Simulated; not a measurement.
# A Sn(100) slab cut from the Fd-3m phase: a line through a two-coordinate scan

Aim: follow the energy of a Sn(100) slab cut from the Fd-3m phase (18 atoms in the cell) along one coordinate, height of Sn13 above its place in the flat dimer, with the other held at height of Sn14 above its place in the flat dimer = 0.746 Å.

Program: an electronic-structure code. Level of theory: DFT PBEsol, scalar-relativistic, plane waves, PAW. These are calculated values, not measurements.

1 further run of the same task is left out (set aside as unsound or not needed).

## Step 1: Starting point

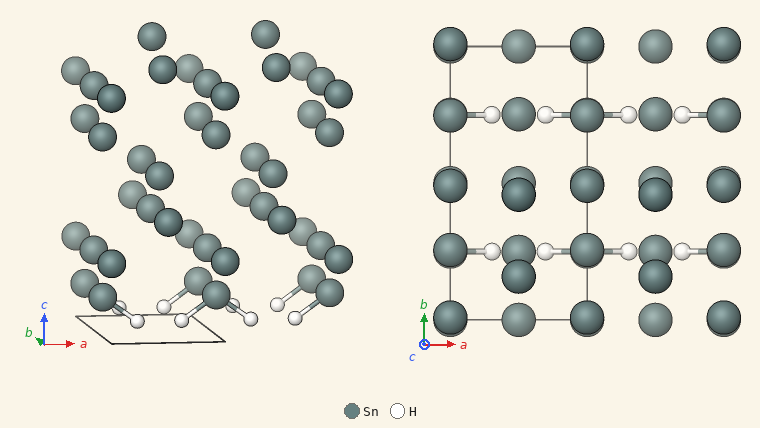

The starting structure, seen from the side (left, normal up) and from above (right) (tin teal, hydrogen white; 2×1 surface cells, with atoms on the cell's edges repeated; the outline under the slab is one cell, and the vacuum is left out).

Structure file:

```cif
data_structure
_symmetry_space_group_name_H-M 'P 1'
_symmetry_Int_Tables_number 1
_cell_length_a 4.6256
_cell_length_b 9.2512
_cell_length_c 23.6785
_cell_angle_alpha 90.000
_cell_angle_beta 90.000
_cell_angle_gamma 90.000
_cell_volume 1013.25
loop_
_atom_site_label
_atom_site_type_symbol
_atom_site_fract_x
_atom_site_fract_y
_atom_site_fract_z
_atom_site_occupancy
Sn1 Sn 0.00000 0.25000 0.21184 1
Sn2 Sn 0.00000 0.75000 0.21184 1
Sn3 Sn 0.00000 0.50000 0.28091 1
Sn4 Sn 0.00000 0.00000 0.28091 1
Sn5 Sn 0.50000 0.50000 0.34998 1
Sn6 Sn 0.50000 0.00000 0.34998 1
Sn7 Sn 0.50000 0.75217 0.42232 1
Sn8 Sn 0.50000 0.24871 0.41769 1
Sn9 Sn 0.00000 0.74777 0.49419 1
Sn10 Sn 0.00000 0.25575 0.48589 1
Sn11 Sn 0.00000 0.00879 0.56384 1
Sn12 Sn 0.00000 0.49049 0.56293 1
Sn13 Sn 0.50000 0.15852 0.60391 1
Sn14 Sn 0.50000 0.45796 0.64644 1
H1 H 0.69541 0.25000 0.16941 1
H2 H 0.30459 0.25000 0.16941 1
H3 H 0.30276 0.75000 0.16884 1
H4 H 0.69724 0.75000 0.16884 1
```

This is the geometry of the first run shown, built on a cell relaxed beforehand with the same method.

## Step 2: The scan

Atoms count from 1 in the order of the input.

Two atoms of the surface dimers are held at set heights.

The axes are (1) height of Sn13 above its place in the flat dimer: 7 values from −0.771 to 0.746 Å; (2) height of Sn14 above its place in the flat dimer: 7 values from −0.771 to 0.746 Å.

Relaxed at each point: all atoms of the upper layers, but for the two heights. Points are written as (first, second).

## Step 3: The run at (−0.261 Å, 0.746 Å)

Input file input.yaml:

```yaml
crystal:
  lattice:
    - [4.6255803528, 0.0, 0.0]
    - [0.0, 9.2511607056, 0.0]
    - [0.0, 0.0, 23.678474177]
  atoms:
    - { symbol: Sn, position: [0.0, 0.25, 0.2118437377] }
    - { symbol: Sn, position: [0.0, 0.75, 0.2118437377] }
    - { symbol: Sn, position: [0.0, 0.5, 0.2809102496] }
    - { symbol: Sn, position: [0.0, 0.0, 0.2809102496] }
    - { symbol: Sn, position: [0.5, 0.5, 0.3499767614] }
    - { symbol: Sn, position: [0.5, 0.0, 0.3499767614] }
    - { symbol: Sn, position: [0.5, 0.7521718751, 0.4223175224] }
    - { symbol: Sn, position: [0.5, 0.2487142871, 0.4176885964] }
    - { symbol: Sn, position: [0.0, 0.7477685164, 0.4941909134] }
    - { symbol: Sn, position: [0.0, 0.2557464371, 0.4858943661] }
    - { symbol: Sn, position: [0.0, 0.0087861258, 0.5638421851] }
    - { symbol: Sn, position: [0.0, 0.4904877513, 0.5629277865] }
    - { symbol: Sn, position: [0.5, 0.1585180585, 0.6039135992] }
    - { symbol: Sn, position: [0.5, 0.4579635803, 0.6464416773] }
    - { symbol: H, position: [-0.3045898427, 0.25, 0.1694126054] }
    - { symbol: H, position: [0.3045898427, 0.25, 0.1694126054] }
    - { symbol: H, position: [0.3027625626, 0.75, 0.1688415084] }
    - { symbol: H, position: [-0.3027625626, 0.75, 0.1688415084] }
basis:
  ecutwfc: 420
kpoints:
  mp_grid: { grid: [6, 3, 1] }
hamiltonian:
  xc: pbesol
scf:
  occupations: { method: gaussian, width: 0.05 }
output:
  forces: true
  eigenvalues: true
relax:
  adjacent_minimum: "off"
  f_tol: 0.03
  max_steps: 30
  constraints:
    - { sites: [0, 1, 2, 3, 4, 5, 14, 15, 16, 17] }
    - { sites: [12, 13], fix: z }
efield:
  axis: 3
  dipole_correction: true
  ramp_width: 0.04
```

The run is started by

```console
$ dft run input.yaml --threads 4 --pin off --max-ram 12288MiB --backend cpu --events-out ev --progress --plain --runs-dir out
```

Output, cut to the lines that bear on the results:

```text
Warning: RAYON_NUM_THREADS=4 ignored (pool sized by the plan → 4); use --threads N
[...]
Pseudopotentials: kind: paw
Pseudopotential: Sn, paw, valence charge 14, recommended cutoff 420 eV (normal), Sn.paw
Pseudopotential: H, paw, valence charge 1, recommended cutoff 420 eV (normal), H.paw
Functional definition: PBEsol
[...]
Crystal: 18 atoms, lattice volume = 1013.249 Å³
Basis set: ecut = 420 eV, 19795 PW (Γ), exchange–correlation on 64×128×320 points (8 copies of the dense FFT grid, shifted against one another)
Bands: 120, of which v1, the nominal top of the filled ones, is band 100 counted from 1 (99 counted from 0)
Symmetry: 2 space group operations
Space group: Pm (ITA 6), of the structure as read, at distance tolerance 1.0e-4 Å
[...]
    - { symbol: Sn, position: [0.5, 0.7505990414127761, 0.4236041300196056] }
    - { symbol: Sn, position: [0.5, 0.2498672604362711, 0.41882951876491076] }
    - { symbol: Sn, position: [0.0, 0.7410130359336804, 0.49662349564509267] }
    - { symbol: Sn, position: [0.0, 0.2614927468525353, 0.48807705425887093] }
    - { symbol: Sn, position: [0.0, 0.008063057906365575, 0.5629383603970917] }
    - { symbol: Sn, position: [0.0, 0.48780179441182997, 0.5706102846205371] }
    - { symbol: Sn, position: [0.5, 0.15627659752392434, 0.6039135992] }
    - { symbol: Sn, position: [0.5, 0.4485154633503286, 0.6464416773] }
    - { symbol: H, position: [-0.3045898427, 0.25, 0.1694126054] }
    - { symbol: H, position: [0.3045898427, 0.25, 0.1694126054] }
    - { symbol: H, position: [0.3027625626, 0.75, 0.1688415084] }
    - { symbol: H, position: [-0.3027625626, 0.75, 0.1688415084] }
```

Wall time 2.2 min (4 threads of Arm Neoverse V2, shared host); peak memory 2.6 GiB.

Step by step:

```
step  energy from step 1 (eV/cell)  largest force component (eV/Å)
   1                        0.0000                          0.6571
   2                       -0.0684                          0.1740
   3                       -0.0753                          0.0312
   4                       -0.0756                          0.0089
```

Step 1 is the start.

The cell repeats along c, and a dipole correction in the vacuum removes the field between the copies.

Atoms 1, 2, 3, 4, 5, 6, 15, 16, 17, 18, counted from 1, stay fixed.

From the log: gap on the mesh 0.24 eV (a mesh can miss band crossings, so it may be none); dipole along +c 0.067 e·Å per cell.

## Step 4: The run at (0.000 Å, 0.746 Å)

Edit input.yaml of step 3 so:

```diff
@@ -12,10 +12,10 @@
     - { symbol: Sn, position: [0.5, 0.0, 0.3499767614] }
-    - { symbol: Sn, position: [0.5, 0.7521718751, 0.4223175224] }
-    - { symbol: Sn, position: [0.5, 0.2487142871, 0.4176885964] }
-    - { symbol: Sn, position: [0.0, 0.7477685164, 0.4941909134] }
-    - { symbol: Sn, position: [0.0, 0.2557464371, 0.4858943661] }
-    - { symbol: Sn, position: [0.0, 0.0087861258, 0.5638421851] }
-    - { symbol: Sn, position: [0.0, 0.4904877513, 0.5629277865] }
-    - { symbol: Sn, position: [0.5, 0.1585180585, 0.6039135992] }
-    - { symbol: Sn, position: [0.5, 0.4579635803, 0.6464416773] }
+    - { symbol: Sn, position: [0.5, 0.7530665388, 0.4238410734] }
+    - { symbol: Sn, position: [0.5, 0.2479954504, 0.4183230225] }
+    - { symbol: Sn, position: [0.0, 0.7525007533, 0.4968751142] }
+    - { symbol: Sn, position: [0.0, 0.2520339797, 0.4868103452] }
+    - { symbol: Sn, position: [0.0, 0.0145732686, 0.5686415444] }
+    - { symbol: Sn, position: [0.0, 0.4884625128, 0.5624829021] }
+    - { symbol: Sn, position: [0.5, 0.1596329718, 0.6149362689] }
+    - { symbol: Sn, position: [0.5, 0.4665135851, 0.6464416773] }
     - { symbol: H, position: [-0.3045898427, 0.25, 0.1694126054] }
```

The run is started by

```console
$ dft run input.yaml --threads 4 --pin off --max-ram 12288MiB --backend cpu --events-out ev --progress --plain --runs-dir out
```

Output:

```text
Warning: RAYON_NUM_THREADS=4 ignored (pool sized by the plan → 4); use --threads N
Engine: dft, aarch64-unknown-linux-gnu
[... 4 set-up lines as earlier in the session ...]
  exchange = pbesol_x
  correlation = pbesol_c
Crystal: 18 atoms, lattice volume = 1013.249 Å³
Basis set: ecut = 420 eV, 19795 PW (Γ), exchange–correlation on 64×128×320 points (8 copies of the dense FFT grid, shifted against one another)
Bands: 120, of which v1, the nominal top of the filled ones, is band 100 counted from 1 (99 counted from 0)
[... 2 set-up lines as earlier in the session ...]
k-points: 8 of 18 (time reversal used)
Non-local potential: Sn, projectors of the file, l = 0: 2, l = 1: 2, l = 2: 2, l = 3: 2
Non-local potential: H, projectors of the file, l = 0: 2, l = 1: 1
PAW form: soft (Blöchl's): semilocal exchange-correlation on the pseudo side does not see the compensation charge
PAW frozen core: Sn, regenerated for the run's functional, and the local potential with it (the file was generated under x = pbe(κ = 0.804, μ = 0.2195149727645171), c = pbe(β = 0.06672455060314922))
PAW one-centre angular grid: Sn, 590 points (default); XC on 64 Gauss nodes
PAW one-centre angular grid: H, 110 points (default); XC on 64 Gauss nodes
Initial density: superposition of atomic densities (neutral atoms: chi_scale 0, normalization atom), corrected by the library's trained network
Initial wavefunctions: pseudopotential atomic-orbital guess
Functional: x = pbesol(κ = 0.804, μ = 0.12345679012345678), c = pbesol(β = 0.046)
SCF iter   1: F=—  HF=-83355.440781 eV  |F-HF|=—  |Δ(HF+E_count)|=         —  Δρ=2.97e-3  dr2=4.90e-1  ethr=1.77e-3  p=0.030 e·Å  D=5.28e-3 V/Å  ΔV_dip=-0.13 eV  dr2_dipole=1.98e-1  V_vac-E_F(+/−)=4.24/4.37 eV  ⟨swp⟩=7.1  Hψ=3829  notcnv=0  defer=20
efield: sawtooth ramp at fractional position 0.8876 (placed from the atoms, in the widest stretch of the axis that holds none; the zero of the levels goes with the place), width 0.0400; the density the first Hamiltonian is built on has a dipole p = 0.030 e·Å; the dipole correction subtracts the counter field D = 5.28e-3 V/Å, which shifts the + side's vacuum level by -0.13 eV against the − side's; the planar-averaged density in the ramp window peaks in size at 2.2e-5 e/Å³
preconditioner: auto → LDOS  [metal: Δε(μ)=0.054 eV  Ē_g=18.686 eV  σ=0.050 eV  W_gap=0.44  n_scr=166 (ndim 8)  ℏωp=16.5 eV  f_vac=0.468  D(μ)=3.55/eV (n_scr^D=12)  β→1.0]
SCF iter   2: F=—  HF=-83355.410159 eV  |F-HF|=—  |Δ(HF+E_count)|=   3.06e-2  Δρ=2.05e-3  dr2=1.86e-1  ethr=2.45e-4  p=0.092 e·Å  D=1.64e-2 V/Å  ΔV_dip=-0.39 eV  dr2_dipole=5.15e-2  V_vac-E_F(+/−)=4.04/4.43 eV  ⟨swp⟩=3.0  Hψ=2030  notcnv=0  defer=102
SCF iter   3: F=—  HF=-83355.378613 eV  |F-HF|=—  |Δ(HF+E_count)|=   3.15e-2  Δρ=6.82e-4  dr2=3.05e-2  ethr=9.31e-5  p=0.066 e·Å  D=1.18e-2 V/Å  ΔV_dip=-0.28 eV  dr2_dipole=1.10e-2  V_vac-E_F(+/−)=4.10/4.37 eV  ⟨swp⟩=2.8  Hψ=1754  notcnv=0  defer=102
SCF iter   4: F=—  HF=-83355.374766 eV  |F-HF|=—  |Δ(HF+E_count)|=   3.85e-3  Δρ=3.03e-4  dr2=3.63e-3  ethr=1.52e-5  p=0.079 e·Å  D=1.41e-2 V/Å  ΔV_dip=-0.33 eV  dr2_dipole=1.79e-4  V_vac-E_F(+/−)=4.07/4.40 eV  ⟨swp⟩=2.8  Hψ=1671  notcnv=0  defer=102
SCF iter   5: F=—  HF=-83355.374317 eV  |F-HF|=—  |Δ(HF+E_count)|=   4.49e-4  Δρ=9.51e-5  dr2=3.17e-4  ethr=1.82e-6  p=0.078 e·Å  D=1.39e-2 V/Å  ΔV_dip=-0.33 eV  dr2_dipole=2.94e-5  V_vac-E_F(+/−)=4.06/4.39 eV  ⟨swp⟩=2.4  Hψ=1658  notcnv=0  defer=102
SCF iter   6: F=—  HF=-83355.374312 eV  |F-HF|=—  |Δ(HF+E_count)|=   4.72e-6  Δρ=4.49e-5  dr2=5.04e-5  ethr=1.58e-7  p=0.080 e·Å  D=1.43e-2 V/Å  ΔV_dip=-0.34 eV  dr2_dipole=5.32e-6  V_vac-E_F(+/−)=4.06/4.40 eV  ⟨swp⟩=2.4  Hψ=1391  notcnv=0  defer=102
SCF iter   7: F=-83355.374324 eV  HF=-83355.374329 eV  |F-HF|=4.80e-6  |Δ(HF+E_count)|=   1.73e-5  Δρ=2.30e-5  dr2=1.37e-5  ethr=1.12e-8  p=0.079 e·Å  D=1.41e-2 V/Å  ΔV_dip=-0.33 eV  dr2_dipole=2.22e-6  V_vac-E_F(+/−)=4.06/4.40 eV  ⟨swp⟩=15.2  Hψ=4695  notcnv=0
SCF 1 converged in 7 iterations: F = -83355.374324 eV  dr2 = 1.37e-5
relax step   1: F+E_penalty+E_count = -83355.37432438 eV  Δ(F+E_penalty+E_count) = +0.000e0 eV  max|allowed force component| = 6.089e-1 eV/Å  Δτ_max = 0.0000 Å  (7 SCF iters, dr2 threshold 2.25e-5 eV, accepted)
[... 11 lines left out ...]
relax step   2: F+E_penalty+E_count = -83355.43633154 eV  Δ(F+E_penalty+E_count) = -6.201e-2 eV  max|allowed force component| = 1.365e-1 eV/Å  Δτ_max = 0.1932 Å  (5 SCF iters, dr2 threshold 2.32e-5 eV, accepted)
[... 8 lines left out ...]
relax step   3: F+E_penalty+E_count = -83355.44139166 eV  Δ(F+E_penalty+E_count) = -5.060e-3 eV  max|allowed force component| = 1.888e-2 eV/Å  Δτ_max = 0.0275 Å  (5 SCF iters, dr2 threshold 1.16e-6 eV, accepted)
[... 8 lines left out ...]
relax step   4: F+E_penalty+E_count = -83355.44139229 eV  Δ(F+E_penalty+E_count) = -6.282e-7 eV  max|allowed force component| = 1.887e-2 eV/Å  Δτ_max = 0.0000 Å  (4 SCF iters, accepted)
SCF converged after 4 iterations
Free energy (F): -83355.441392 eV
Harris-Foulkes:  -83355.441392 eV  (|F-HF|=2.69e-8)
Internal energy: -83355.439860 eV  (E = F + TS)
E sigma→0 (E₀):  -83355.440626 eV
Entropy (-TS):   -0.001532 eV (-0.085 meV/atom)
Fermi energy:    1.344243 eV
Dipole field:    D = 0.012052 V/Å  (p = 0.067485 e·Å, saw-weighted, corrected)
Work function:   Φ+ = 4.1860 eV   Φ− = 4.4715 eV
Levels:          The Fermi level and band energies are counted from a zero that moves with the ramp; work functions are not
--- Per-component energies (eV) ---
  E_band       = -2962.867928
  E_kinetic    = 2667.495263
  E_local      = -99825.794558  (includes V_loc(G=0)·N_el)
  E_nonlocal   = -418.418982
  E_hartree    = 50497.472759
  E_xc         = -5330.461547
  E_vxc        = -1385.480306  (∫ρ·V_xc dr)
  E_paw        = -56929.275870  (= ΣΔE_a)
  E_vpaw       = -4995.041663  (= ΣTr[D̂ρ^β])
  E_aug_tail   = -0.004371  (compensation charges beyond the density's cutoff)
  E_efield     = 0.000407  (sawtooth field / dipole correction)
  E_vefield    = -0.566575  (∫n·V_field dr)
  E_ewald      = 25979.559283
  E_core_change = 3.987757  (= ΣΔE_core)
  E_smearing   = -0.001532  (= −TS)
  E_closure    = 0.000000  (closes the sum)
  Σ components = -83355.441392   (vs F -83355.441392, Δ=0.00e0)
--- Forces (eV/Å), atoms counted from 1 ---
  atom   1  Sn     0.00000000    -0.01568945     0.24501133
  atom   2  Sn     0.00000000     0.00324974     0.18045043
  atom   3  Sn     0.00000000     0.06893139    -0.10386367
  atom   4  Sn     0.00000000    -0.05469625    -0.07906789
  atom   5  Sn     0.00000000     0.15857175     0.29890327
  atom   6  Sn     0.00000000    -0.19372625     0.21497030
  atom   7  Sn     0.00000000     0.00736423    -0.01699232
  atom   8  Sn     0.00000000     0.01446311     0.00107857
  atom   9  Sn     0.00000000     0.00407976     0.01760777
  atom  10  Sn     0.00000000    -0.00426561     0.01215975
  atom  11  Sn     0.00000000     0.00456617     0.00340379
  atom  12  Sn     0.00000000     0.00196441     0.00287616
  atom  13  Sn     0.00000000    -0.01887089    -0.62740295
  atom  14  Sn     0.00000000     0.01642687    -0.12610935
  atom  15  H      0.00950846     0.00865101    -0.01830414
  atom  16  H     -0.00950846     0.00865101    -0.01830414
  atom  17  H     -0.01524838    -0.00483690     0.00675851
  atom  18  H      0.01524838    -0.00483690     0.00675851
  max |Σ_I F_I| component: 6.61e-5 eV/Å
--- Band table (eV; the first three rows and the last of 8) ---
  k-point 0: bands = ["-20.3791", "-20.3406", "-20.3039", "-20.2585", "-20.2347", "-20.1248", "-20.1076", "-20.0873", "-20.0860", "-20.0825", "-20.0803", "-20.0504", "-20.0438", "-20.0364", "-20.0361", "-20.0294", "-20.0165", "-20.0032", "-20.0018", "-19.9918", "-19.9858", "-19.9725", "-19.9660", "-19.9436", "-19.9404", "-19.9347", "-19.9130", "-19.8949", "-19.8873", "-19.8771", "-19.8646", "-19.8520", "-19.8500", "-19.8340", "-19.8295", "-19.8166", "-19.8160", "-19.8078", "-19.7993", "-19.7892", "-19.7884", "-19.7786", "-19.7730", "-19.7646", "-19.7566", "-19.7549", "-19.7432", "-19.7395", "-19.7317", "-19.7259", "-19.7193", "-19.7104", "-19.7057", "-19.6906", "-19.6865", "-19.6857", "-19.6761", "-19.6751", "-19.6581", "-19.6525", "-19.6409", "-19.6358", "-19.6239", "-19.6171", "-19.6059", "-19.5947", "-19.5896", "-19.5772", "-19.5355", "-19.4723", "-8.6719", "-8.2806", "-7.4803", "-7.4063", "-7.2664", "-6.9294", "-6.7596", "-6.3504", "-4.9783", "-4.3771", "-4.2900", "-3.4108", "-3.2881", "-2.0969", "-1.7324", "-1.1867", "-0.8886", "-0.8714", "-0.5388", "-0.4843", "-0.4561", "0.0381", "0.1354", "0.3040", "0.4193", "0.5809", "0.6014", "0.9671", "1.0577", "1.1350", "1.3899", "1.7261", "2.2000", "2.2328", "2.5433", "2.6160", "2.6547", "2.9614", "3.2863", "3.5476", "3.8047", "4.0658", "4.0672", "4.5410", "4.5778", "4.8074", "4.8083", "4.9794", "5.1177", "5.1367"]
[... 3 lines left out ...]
--- Relaxed structure (4 steps of the walk, 4 accepted, 0 SCFs on fresh bases) ---
  F+E_penalty+E_count = -83355.44139229 eV   max|allowed force component| = 1.887e-2 eV/Å
  atoms:
    - { symbol: Sn, position: [0.0, 0.25, 0.2118437377] }
    - { symbol: Sn, position: [0.0, 0.75, 0.2118437377] }
    - { symbol: Sn, position: [0.0, 0.5, 0.2809102496] }
    - { symbol: Sn, position: [0.0, 0.0, 0.2809102496] }
    - { symbol: Sn, position: [0.5, 0.5, 0.3499767614] }
    - { symbol: Sn, position: [0.5, 0.0, 0.3499767614] }
    - { symbol: Sn, position: [0.5, 0.7516208689754362, 0.4248939736221855] }
    - { symbol: Sn, position: [0.5, 0.24884904832761817, 0.4194274502455955] }
    - { symbol: Sn, position: [0.0, 0.7452653209790743, 0.4990690703024608] }
    - { symbol: Sn, position: [0.0, 0.25744891366462797, 0.48902098018553575] }
    - { symbol: Sn, position: [0.0, 0.012935784065395408, 0.5677202110729276] }
    - { symbol: Sn, position: [0.0, 0.48582202275123254, 0.5701759642043682] }
    - { symbol: Sn, position: [0.5, 0.1561048000002136, 0.6149362689] }
    - { symbol: Sn, position: [0.5, 0.4572306387094257, 0.6464416773] }
    - { symbol: H, position: [-0.3045898427, 0.25, 0.1694126054] }
    - { symbol: H, position: [0.3045898427, 0.25, 0.1694126054] }
    - { symbol: H, position: [0.3027625626, 0.75, 0.1688415084] }
    - { symbol: H, position: [-0.3027625626, 0.75, 0.1688415084] }
```

Run time: 1.9 min. Hardware: 4 threads of Arm Neoverse V2, shared host; peak memory 2.6 GiB.

The steps of the relaxation:

```csv
step,energy from step 1 (eV/cell),largest force component (eV/Å)
1,0.0000,0.6089
2,-0.0620,0.1365
3,-0.0671,0.0189
4,-0.0671,0.0189
```

Step 1 is the start.

This gives work function 4.19 eV (top face), 4.47 eV (bottom face); gap on the mesh 0.10 eV, too small against the smearing to count; dipole along +c 0.067 e·Å per cell.

(Continued in part 2 of 4.)
